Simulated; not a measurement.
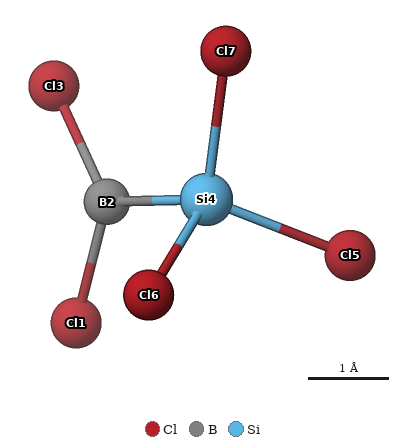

Figure 1. The structure as given in the input (ball-and-stick view, seen at a tilt; atoms are numbered from 1 in the order of the input). Bond lengths as drawn: B–Cl 1.73 Å, B–Si 2.02 Å and Cl–Si 2.03 to 2.04 Å.

**Molecular dynamics, with input and output: BSiCl₅**

System: BSiCl₅, SMILES ClB(Cl)[Si](Cl)(Cl)Cl.
Method: RKS BLYP/6-31G*.

The geometry comes from this level: PBE0-D4/def2-TZVP. Figures and captions count atoms from 1; the log counts them from 0 in places.

## Input file
```yaml
crystal:
  periodic: [false, false, false]
  atoms:
    - {symbol: Cl, position_ang: [0.280552, 1.633888, 1.894347]}
    - {symbol: B, position_ang: [0.207341, 1.157428, 0.228746]}
    - {symbol: Cl, position_ang: [0.396833, 2.329072, -1.031411]}
    - {symbol: Si, position_ang: [-0.116365, -0.788197, -0.192724]}
    - {symbol: Cl, position_ang: [-1.950782, -1.316052, 0.523648]}
    - {symbol: Cl, position_ang: [1.305870, -1.924198, 0.723730]}
    - {symbol: Cl, position_ang: [-0.062250, -1.159842, -2.192036]}
basis:
  gaussian: {orbitals: "6-31G*"}
hamiltonian: {xc: {name: BLYP}}
md: {timestep: 1 fs, n_steps: 50, ensemble: nvt_langevin, temperature: 1500, initial_velocities: maxwell_boltzmann, friction: 0.01, seed: 609}
```

Hardware: 4 threads of Arm Neoverse V1, 23 GiB of memory available, shared host.

Launch command:
```bash
dft run in.yaml --threads 4 --pin off --events-out ev --progress --plain --max-ram 11315MiB
```

## Output
```
Functional definition: BLYP
  name "BLYP"
  cite "Becke, Phys. Rev. A 38, 3098 (1988) doi:10.1103/PhysRevA.38.3098"
  cite "Lee, Yang & Parr, Phys. Rev. B 37, 785 (1988) doi:10.1103/PhysRevB.37.785"
  parameter beta = 0.0042
  parameter a = 0.04918
  parameter b = 0.132
  parameter c = 0.2533
  parameter d = 0.349
  exchange = b88_x(beta = beta)
  correlation = lyp_c(a = a, b = b, c = c, d = d)
1470 factors; their error is unknown
mean field evaluation 1: about -71168.1646 eV, gradient 2.1e1 eV
mean field evaluation 2: about -71167.9354 eV, gradient 2.4e1 eV
mean field evaluation 4: about -71169.3932 eV, gradient 1.2e0 eV
mean field evaluation 8: about -71169.3165 eV, gradient 2.8e-2 eV
mean field -71169.31654192 eV, -2615.4241426202 hartree, gradient 5.4e-5 eV, S^2 0.000000; 0 other end points of the search recorded, 0 dependent functions left out
the calculation of the forces begins
reference -71169.31690277 eV, -2615.4241558811 hartree; 52, 52 occupied and 77, 77 virtual orbitals, 1470 factors
md step     0: t =     0.00 fs  T =  1285.7 K  F+E_penalty+E_count = -71169.31654192 eV  E_kin = 1.163340 eV  (25 SCF iters)
these checks for a lower state are left out or cut short: starts, cluster_reference, orbital_swaps, neighbouring_geometries, increment
1470 factors; their error is unknown
mean field evaluation 16: about -71169.4185 eV, gradient 1.1e0 eV
mean field -71169.34363746 eV, -2615.4251383629 hartree, gradient 2.1e-5 eV, S^2 0.000000; 0 other end points of the search recorded, 0 dependent functions left out
the calculation of the forces begins
reference -71169.34399900 eV, -2615.4251516493 hartree; 52, 52 occupied and 77, 77 virtual orbitals, 1470 factors
md step     1: t =     1.00 fs  T =  1360.4 K  F+E_penalty+E_count = -71169.34363746 eV  E_kin = 1.230905 eV  (30 SCF iters)
[... from here on the SCF iterations and repeated set-up lines of each step are left out, up to the last step ...]
md step     2: t =     2.00 fs  T =  1370.1 K  F+E_penalty+E_count = -71169.35245146 eV  E_kin = 1.239712 eV  (30 SCF iters)
md step     3: t =     3.00 fs  T =  1287.7 K  F+E_penalty+E_count = -71169.34312866 eV  E_kin = 1.165096 eV  (29 SCF iters)
md step     4: t =     4.00 fs  T =  1370.3 K  F+E_penalty+E_count = -71169.31746184 eV  E_kin = 1.239841 eV  (30 SCF iters)
md step     5: t =     5.00 fs  T =  1311.8 K  F+E_penalty+E_count = -71169.28075945 eV  E_kin = 1.186924 eV  (30 SCF iters)
md step     6: t =     6.00 fs  T =  1317.2 K  F+E_penalty+E_count = -71169.23664490 eV  E_kin = 1.191857 eV  (30 SCF iters)
md step     7: t =     7.00 fs  T =  1287.5 K  F+E_penalty+E_count = -71169.18815203 eV  E_kin = 1.164926 eV  (30 SCF iters)
md step     8: t =     8.00 fs  T =  1316.3 K  F+E_penalty+E_count = -71169.13962065 eV  E_kin = 1.190996 eV  (30 SCF iters)
md step     9: t =     9.00 fs  T =  1247.4 K  F+E_penalty+E_count = -71169.09332398 eV  E_kin = 1.128697 eV  (30 SCF iters)
md step    10: t =    10.00 fs  T =  1126.5 K  F+E_penalty+E_count = -71169.05343013 eV  E_kin = 1.019266 eV  (30 SCF iters)
md step    11: t =    11.00 fs  T =  1117.0 K  F+E_penalty+E_count = -71169.01758835 eV  E_kin = 1.010717 eV  (30 SCF iters)
md step    12: t =    12.00 fs  T =  1081.2 K  F+E_penalty+E_count = -71168.98234168 eV  E_kin = 0.978315 eV  (30 SCF iters)
md step    13: t =    13.00 fs  T =  1038.2 K  F+E_penalty+E_count = -71168.94780423 eV  E_kin = 0.939376 eV  (30 SCF iters)
md step    14: t =    14.00 fs  T =  1069.9 K  F+E_penalty+E_count = -71168.91663231 eV  E_kin = 0.968059 eV  (30 SCF iters)
md step    15: t =    15.00 fs  T =   920.4 K  F+E_penalty+E_count = -71168.89352783 eV  E_kin = 0.832774 eV  (30 SCF iters)
md step    16: t =    16.00 fs  T =   830.9 K  F+E_penalty+E_count = -71168.88036563 eV  E_kin = 0.751777 eV  (29 SCF iters)
md step    17: t =    17.00 fs  T =   959.9 K  F+E_penalty+E_count = -71168.87298099 eV  E_kin = 0.868509 eV  (30 SCF iters)
md step    18: t =    18.00 fs  T =   999.7 K  F+E_penalty+E_count = -71168.87235244 eV  E_kin = 0.904592 eV  (30 SCF iters)
md step    19: t =    19.00 fs  T =  1025.9 K  F+E_penalty+E_count = -71168.87464921 eV  E_kin = 0.928275 eV  (30 SCF iters)
md step    20: t =    20.00 fs  T =   998.9 K  F+E_penalty+E_count = -71168.87606470 eV  E_kin = 0.903823 eV  (30 SCF iters)
md step    21: t =    21.00 fs  T =  1176.4 K  F+E_penalty+E_count = -71168.87694725 eV  E_kin = 1.064417 eV  (30 SCF iters)
md step    22: t =    22.00 fs  T =  1158.9 K  F+E_penalty+E_count = -71168.86780692 eV  E_kin = 1.048635 eV  (30 SCF iters)
md step    23: t =    23.00 fs  T =  1007.0 K  F+E_penalty+E_count = -71168.84939177 eV  E_kin = 0.911168 eV  (30 SCF iters)
md step    24: t =    24.00 fs  T =   996.8 K  F+E_penalty+E_count = -71168.82179021 eV  E_kin = 0.901960 eV  (30 SCF iters)
md step    25: t =    25.00 fs  T =   961.8 K  F+E_penalty+E_count = -71168.78370523 eV  E_kin = 0.870251 eV  (30 SCF iters)
md step    26: t =    26.00 fs  T =   923.9 K  F+E_penalty+E_count = -71168.74446691 eV  E_kin = 0.835976 eV  (30 SCF iters)
md step    27: t =    27.00 fs  T =   965.7 K  F+E_penalty+E_count = -71168.70851870 eV  E_kin = 0.873791 eV  (30 SCF iters)
md step    28: t =    28.00 fs  T =   846.6 K  F+E_penalty+E_count = -71168.68065150 eV  E_kin = 0.766064 eV  (30 SCF iters)
md step    29: t =    29.00 fs  T =   796.2 K  F+E_penalty+E_count = -71168.65986187 eV  E_kin = 0.720378 eV  (30 SCF iters)
md step    30: t =    30.00 fs  T =   818.9 K  F+E_penalty+E_count = -71168.64073932 eV  E_kin = 0.740990 eV  (30 SCF iters)
md step    31: t =    31.00 fs  T =   778.4 K  F+E_penalty+E_count = -71168.62398713 eV  E_kin = 0.704343 eV  (30 SCF iters)
md step    32: t =    32.00 fs  T =   711.0 K  F+E_penalty+E_count = -71168.61222085 eV  E_kin = 0.643306 eV  (30 SCF iters)
md step    33: t =    33.00 fs  T =   648.6 K  F+E_penalty+E_count = -71168.60665866 eV  E_kin = 0.586871 eV  (30 SCF iters)
md step    34: t =    34.00 fs  T =   621.4 K  F+E_penalty+E_count = -71168.60883356 eV  E_kin = 0.562228 eV  (30 SCF iters)
md step    35: t =    35.00 fs  T =   632.6 K  F+E_penalty+E_count = -71168.61840959 eV  E_kin = 0.572428 eV  (30 SCF iters)
md step    36: t =    36.00 fs  T =   664.5 K  F+E_penalty+E_count = -71168.63107667 eV  E_kin = 0.601210 eV  (28 SCF iters)
md step    37: t =    37.00 fs  T =   723.8 K  F+E_penalty+E_count = -71168.64619983 eV  E_kin = 0.654891 eV  (30 SCF iters)
md step    38: t =    38.00 fs  T =   695.1 K  F+E_penalty+E_count = -71168.65786550 eV  E_kin = 0.628969 eV  (30 SCF iters)
md step    39: t =    39.00 fs  T =   858.6 K  F+E_penalty+E_count = -71168.66180170 eV  E_kin = 0.776921 eV  (30 SCF iters)
md step    40: t =    40.00 fs  T =   954.6 K  F+E_penalty+E_count = -71168.65781829 eV  E_kin = 0.863735 eV  (30 SCF iters)
md step    41: t =    41.00 fs  T =   975.1 K  F+E_penalty+E_count = -71168.64550960 eV  E_kin = 0.882303 eV  (30 SCF iters)
md step    42: t =    42.00 fs  T =   942.6 K  F+E_penalty+E_count = -71168.62675117 eV  E_kin = 0.852921 eV  (30 SCF iters)
md step    43: t =    43.00 fs  T =   966.3 K  F+E_penalty+E_count = -71168.60613248 eV  E_kin = 0.874344 eV  (30 SCF iters)
md step    44: t =    44.00 fs  T =   743.6 K  F+E_penalty+E_count = -71168.58894176 eV  E_kin = 0.672794 eV  (30 SCF iters)
md step    45: t =    45.00 fs  T =   901.8 K  F+E_penalty+E_count = -71168.57295914 eV  E_kin = 0.815977 eV  (30 SCF iters)
md step    46: t =    46.00 fs  T =  1010.0 K  F+E_penalty+E_count = -71168.55665754 eV  E_kin = 0.913839 eV  (30 SCF iters)
md step    47: t =    47.00 fs  T =  1028.2 K  F+E_penalty+E_count = -71168.54325500 eV  E_kin = 0.930339 eV  (30 SCF iters)
md step    48: t =    48.00 fs  T =  1096.9 K  F+E_penalty+E_count = -71168.53444020 eV  E_kin = 0.992495 eV  (30 SCF iters)
md step    49: t =    49.00 fs  T =  1081.4 K  F+E_penalty+E_count = -71168.53077208 eV  E_kin = 0.978427 eV  (30 SCF iters)
these checks for a lower state are left out or cut short: starts, cluster_reference, orbital_swaps, neighbouring_geometries, increment
1470 factors; their error is unknown
mean field -71168.52640513 eV, -2615.3951056287 hartree, gradient 2.5e-5 eV, S^2 0.000000; 0 other end points of the search recorded, 0 dependent functions left out
the calculation of the forces begins
reference -71168.52678203 eV, -2615.3951194797 hartree; 52, 52 occupied and 77, 77 virtual orbitals, 1470 factors
1470 factors; their error is unknown
mean field evaluation 416: about -71168.5264 eV, gradient 1.2e-2 eV
mean field -71168.52640513 eV, -2615.3951056287 hartree, gradient 2.5e-5 eV, S^2 0.000000; 1 other end points of the search recorded, 0 dependent functions left out
the calculation of the forces begins
reference -71168.52678203 eV, -2615.3951194797 hartree; 52, 52 occupied and 77, 77 virtual orbitals, 1470 factors
md step    50: t =    50.00 fs  T =  1098.1 K  F+E_penalty+E_count = -71168.52640513 eV  E_kin = 0.993601 eV  (28 SCF iters)
```

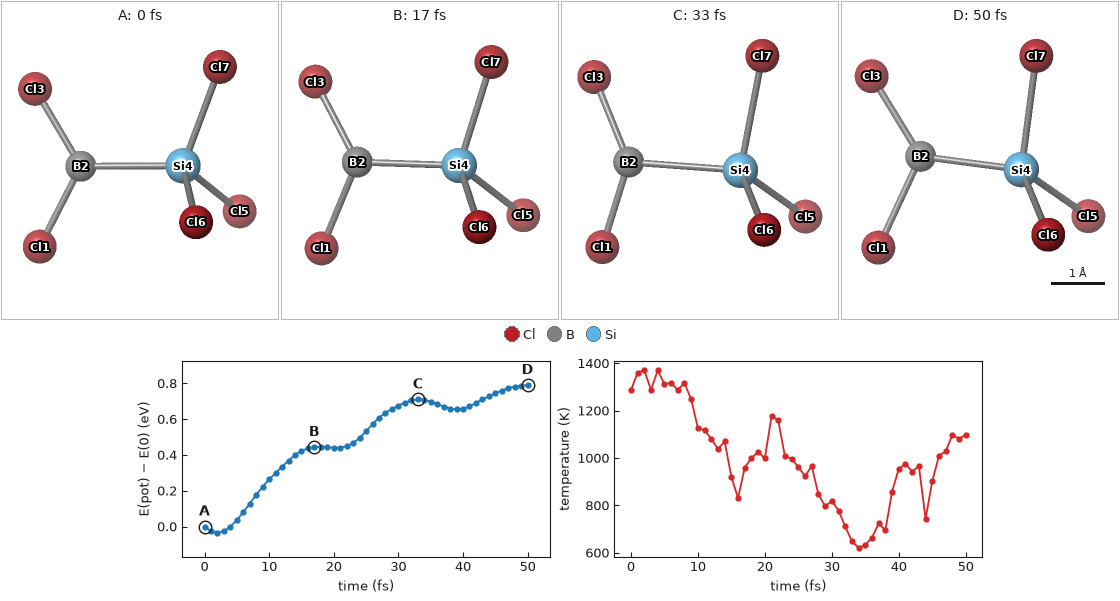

Figure 2. Frames of the molecular dynamics (ball-and-stick, seen at a tilt) above the curves, on which the letters mark them. The trajectory kept here has 51 frames over 50 fs. The temperature starts at 1286 K, ranges from 621 to 1370 K and averages 863 K over the second half. The potential energy ends 0.790 eV above its first value. After an unweighted best fit of the last frame on the first, the root-mean-square displacement is 0.27 Å, and Cl7 has moved furthest (0.43 Å).

```
Total energy: -71168.52678203 eV, -2615.3951194797 hartree
Atom 0 at     0.560890     1.580087     1.787015 Å, force    -0.362548     0.042766    -1.960039 eV/Å
Atom 1 at     0.252483     1.122989    -0.050867 Å, force     1.036510     0.914158     1.874429 eV/Å
Atom 2 at     0.490205     2.284067    -1.409292 Å, force    -0.320880    -0.764501     1.341145 eV/Å
Atom 3 at    -0.033509    -0.895186    -0.127391 Å, force    -0.865505    -0.463756    -0.878260 eV/Å
Atom 4 at    -1.942589    -1.506500     0.677182 Å, force     0.711903     0.485622    -0.608597 eV/Å
Atom 5 at     1.229135    -2.283441     0.898637 Å, force    -0.144624     0.812800    -0.742871 eV/Å
Atom 6 at     0.011795    -0.881811    -2.322901 Å, force    -0.054855    -1.027089     0.974194 eV/Å
Dipole moment:     0.105024     0.264658    -0.010764 e Å
```

## Trajectory as extended XYZ (Å, eV, eV/Å), 14 of the 51 frames kept, from step=0 to step=50
```
7
Properties=species:S:1:pos:R:3:forces:R:3 step=0 time_fs=0.0 energy=-71169.31654 temperature=1285.7
Cl    0.2806    1.6339    1.8943    0.0359   0.2365   0.7842
B     0.2073    1.1574    0.2287   -0.0581  -0.4024  -0.0974
Cl    0.3968    2.3291   -1.0314    0.0880   0.5475  -0.5970
Si   -0.1164   -0.7882   -0.1927    0.1098   0.6277   0.0997
Cl   -1.9508   -1.3161    0.5236   -0.9010  -0.2641   0.3440
Cl    1.3059   -1.9242    0.7237    0.6982  -0.5614   0.4410
Cl   -0.0622   -1.1598   -2.1920    0.0272  -0.1837  -0.9745
7
Properties=species:S:1:pos:R:3:forces:R:3 step=4 time_fs=4.0 energy=-71169.31746 temperature=1370.3
Cl    0.2935    1.6404    1.9058    0.1449  -0.1745  -0.6372
B     0.2873    1.1311    0.1683   -0.3925   0.6334   1.4030
Cl    0.4032    2.3309   -1.0718    0.1892   0.3773  -0.4520
Si   -0.1256   -0.7730   -0.1932    0.3433  -0.6201   0.4719
Cl   -1.9802   -1.3190    0.5489   -0.2484   0.0144   0.0928
Cl    1.3238   -1.9589    0.7488   -0.0276   0.0077  -0.0401
Cl   -0.0787   -1.1303   -2.1994   -0.0090  -0.2382  -0.8384
7
Properties=species:S:1:pos:R:3:forces:R:3 step=8 time_fs=8.0 energy=-71169.13962 temperature=1316.3
Cl    0.3114    1.6427    1.9096    0.3263  -0.3632  -1.3322
B     0.3779    1.1093    0.1259   -0.7652   1.4816   1.9871
Cl    0.4154    2.3279   -1.1142    0.3005   0.1263  -0.1747
Si   -0.1249   -0.7540   -0.1947    0.3291  -1.6226   0.8254
Cl   -2.0034   -1.3203    0.5772    0.3409   0.2765  -0.1649
Cl    1.3346   -1.9950    0.7731   -0.4783   0.3960  -0.3630
Cl   -0.0847   -1.0989   -2.2038   -0.0533  -0.2947  -0.7777
7
Properties=species:S:1:pos:R:3:forces:R:3 step=12 time_fs=12.0 energy=-71168.98234 temperature=1081.2
Cl    0.3263    1.6376    1.9023    0.4815  -0.3391  -1.4883
B     0.4510    1.0968    0.1157   -1.0570   2.1707   1.6803
Cl    0.4218    2.3252   -1.1629    0.3985  -0.3472   0.4086
Si   -0.1110   -0.7408   -0.1834    0.1371  -2.2231   0.7342
Cl   -2.0170   -1.3190    0.6127    0.7863   0.4596  -0.3725
Cl    1.3390   -2.0256    0.7993   -0.6622   0.5826  -0.5290
Cl   -0.0870   -1.0660   -2.2129   -0.0842  -0.3035  -0.4333
7
Properties=species:S:1:pos:R:3:forces:R:3 step=15 time_fs=15.0 energy=-71168.89353 temperature=920.4
Cl    0.3373    1.6276    1.8906    0.5638  -0.2169  -1.4040
B     0.4938    1.0976    0.1172   -1.2634   2.2457   1.2968
Cl    0.4285    2.3176   -1.1997    0.4688  -0.5534   0.7625
Si   -0.1002   -0.7350   -0.1756    0.0135  -2.3970   0.6424
Cl   -2.0278   -1.3199    0.6373    1.0501   0.5613  -0.5034
Cl    1.3364   -2.0501    0.8124   -0.7269   0.6703  -0.5980
Cl   -0.0843   -1.0456   -2.2202   -0.1060  -0.3101  -0.1963
7
Properties=species:S:1:pos:R:3:forces:R:3 step=19 time_fs=19.0 energy=-71168.87465 temperature=1025.9
Cl    0.3566    1.6166    1.8732    0.6046   0.1051  -1.0440
B     0.5333    1.1291    0.1262   -1.5641   1.3918   0.6072
Cl    0.4392    2.3091   -1.2477    0.5214  -0.6056   1.0927
Si   -0.0830   -0.7460   -0.1546    0.0029  -1.8451   0.2528
Cl   -2.0384   -1.3254    0.6608    1.2578   0.6065  -0.5797
Cl    1.3333   -2.0806    0.8237   -0.7093   0.6615  -0.5903
Cl   -0.0801   -1.0252   -2.2349   -0.1133  -0.3141   0.2613
7
Properties=species:S:1:pos:R:3:forces:R:3 step=23 time_fs=23.0 energy=-71168.84939 temperature=1007.0
Cl    0.3804    1.6083    1.8514    0.5436   0.6052  -0.2607
B     0.5361    1.1894    0.1413   -1.6821  -0.0306  -0.4216
Cl    0.4382    2.3012   -1.2965    0.5095  -0.4965   1.3437
Si   -0.0777   -0.7705   -0.1290    0.1305  -0.8821  -0.2829
Cl   -2.0460   -1.3357    0.6766    1.2867   0.5582  -0.5784
Cl    1.3276   -2.1118    0.8298   -0.6610   0.6043  -0.5402
Cl   -0.0694   -1.0009   -2.2571   -0.1272  -0.3585   0.7401
7
Properties=species:S:1:pos:R:3:forces:R:3 step=27 time_fs=27.0 energy=-71168.70852 temperature=965.7
Cl    0.3948    1.5966    1.8295    0.4743   1.0357   0.5223
B     0.5212    1.2475    0.1421   -1.6245  -1.1436  -1.2528
Cl    0.4289    2.2988   -1.3358    0.4703  -0.3440   1.4639
Si   -0.0712   -0.7966   -0.1088    0.0750  -0.0973  -0.8247
Cl   -2.0493   -1.3523    0.6863    1.2833   0.5038  -0.5773
Cl    1.3176   -2.1333    0.8356   -0.5337   0.4821  -0.4569
Cl   -0.0486   -0.9763   -2.2871   -0.1447  -0.4367   1.1256
7
Properties=species:S:1:pos:R:3:forces:R:3 step=31 time_fs=31.0 energy=-71168.62399 temperature=778.4
Cl    0.4074    1.5889    1.8070    0.4152   1.2181   0.8405
B     0.4835    1.2765    0.1220   -1.3615  -1.6778  -1.3620
Cl    0.4251    2.2970   -1.3592    0.3738  -0.2028   1.3786
Si   -0.0614   -0.8192   -0.0955   -0.1368   0.3444  -1.2543
Cl   -2.0399   -1.3741    0.6903    1.2223   0.4675  -0.5739
Cl    1.2985   -2.1574    0.8434   -0.3582   0.3831  -0.3840
Cl   -0.0219   -0.9521   -2.3146   -0.1549  -0.5326   1.3552
7
Properties=species:S:1:pos:R:3:forces:R:3 step=35 time_fs=35.0 energy=-71168.61841 temperature=632.6
Cl    0.4270    1.5808    1.7954    0.3584   1.1819   0.4524
B     0.4335    1.2853    0.0868   -1.0091  -1.8232  -0.6762
Cl    0.4294    2.3007   -1.3765    0.2495  -0.1082   1.2190
Si   -0.0582   -0.8350   -0.0869   -0.1933   0.4948  -1.4812
Cl   -2.0219   -1.3932    0.6905    1.0776   0.4263  -0.5416
Cl    1.2869   -2.1856    0.8545   -0.3234   0.4512  -0.4131
Cl   -0.0029   -0.9332   -2.3297   -0.1597  -0.6227   1.4406
7
Properties=species:S:1:pos:R:3:forces:R:3 step=38 time_fs=38.0 energy=-71168.65787 temperature=695.1
Cl    0.4500    1.5728    1.7942    0.2599   0.9819  -0.3311
B     0.3901    1.2666    0.0459   -0.6427  -1.6032   0.3744
Cl    0.4347    2.2980   -1.3882    0.1477  -0.0676   1.0526
Si   -0.0544   -0.8456   -0.0862   -0.3641   0.4369  -1.5227
Cl   -2.0111   -1.4104    0.6924    1.0377   0.4285  -0.5455
Cl    1.2786   -2.2030    0.8608   -0.2954   0.5160  -0.4477
Cl   -0.0006   -0.9262   -2.3319   -0.1431  -0.6926   1.4199
7
Properties=species:S:1:pos:R:3:forces:R:3 step=42 time_fs=42.0 energy=-71168.62675 temperature=942.6
Cl    0.4894    1.5690    1.8027    0.0242   0.6195  -1.3546
B     0.3314    1.2262   -0.0087   -0.0096  -0.9934   1.5743
Cl    0.4502    2.2940   -1.4024   -0.0055  -0.1417   0.9658
Si   -0.0396   -0.8627   -0.0910   -0.7335   0.2695  -1.4727
Cl   -1.9949   -1.4384    0.6900    1.0478   0.4568  -0.5795
Cl    1.2681   -2.2269    0.8722   -0.2245   0.5873  -0.5026
Cl    0.0042   -0.9152   -2.3352   -0.0989  -0.7980   1.3692
7
Properties=species:S:1:pos:R:3:forces:R:3 step=46 time_fs=46.0 energy=-71168.55666 temperature=1010.0
Cl    0.5241    1.5759    1.8005   -0.1898   0.3186  -1.8409
B     0.2861    1.1855   -0.0477    0.5293  -0.2823   2.0777
Cl    0.4692    2.2935   -1.4099   -0.1455  -0.3201   1.0026
Si   -0.0325   -0.8778   -0.1062   -0.8718   0.0289  -1.2448
Cl   -1.9698   -1.4694    0.6837    0.9251   0.4750  -0.5964
Cl    1.2507   -2.2548    0.8841   -0.1810   0.6987  -0.6111
Cl    0.0055   -0.8960   -2.3331   -0.0663  -0.9188   1.2128
7
Properties=species:S:1:pos:R:3:forces:R:3 step=50 time_fs=50.0 energy=-71168.52640 temperature=1098.1
Cl    0.5609    1.5801    1.7870   -0.3625   0.0428  -1.9600
B     0.2525    1.1230   -0.0509    1.0365   0.9142   1.8744
Cl    0.4902    2.2841   -1.4093   -0.3209  -0.7645   1.3411
Si   -0.0335   -0.8952   -0.1274   -0.8655  -0.4638  -0.8783
Cl   -1.9426   -1.5065    0.6772    0.7119   0.4856  -0.6086
Cl    1.2291   -2.2834    0.8986   -0.1446   0.8128  -0.7429
Cl    0.0118   -0.8818   -2.3229   -0.0549  -1.0271   0.9742
```

## Results in brief

- outcome: finished
- mean temperature over the second half: 863 K
- trajectory: 50 steps, 50 fs
- ensemble: nvt_langevin
- temperature in the input: 1500 K
- time step: 1 fs
- potential energy (last step): −71168.5268 eV
- SCF solution under orbital rotations (last step): stable
- largest force (length of the vector) (last step): 2.329 eV/Å
- dipole moment (last step): 1.37 D
- wall time: 95 s (CPU time 6.1 min)
- peak memory: 0.2 GiB

## Notes

So short a trajectory is not equilibrated. The logged temperature at the start can lie below the typed one, since it is counted over all degrees of freedom. The mean temperature stays far from the 1500 K of the thermostat over the second half: the run isn't equilibrated.
